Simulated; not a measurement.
# A hop: V_Li in Li₂O

A Li vacancy in Li₂O (Fm3̄m), in a supercell of 81 atoms with charge −1. A path for a Li atom between two relaxed sites was found by the nudged elastic band method with five images, the highest of which climbs to the saddle (PBEsol). Points are images; the line only guides the eye.

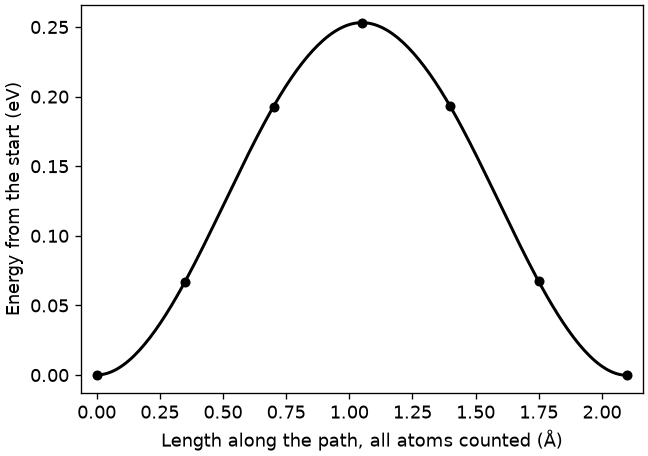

The barrier is 0.25 eV, the same both ways to within 0.01 eV. At the highest image the moving Li atom is 1.77 Å from its nearest neighbour, an O atom, against 1.91 Å at the start. With an assumed attempt frequency of 10¹³ per second, that means about 6.5 × 10⁹ hops per second at 400 K. Charged cells stand in a uniform background.

Unless a measurement is named, the values are calculated.

Run time: 4.9 min on 4 threads of Arm Neoverse V1, shared host (nudged elastic band, PBEsol, Li53O27, 80 atoms, charge -1, k-mesh 1×1×1, cutoff 420 eV).
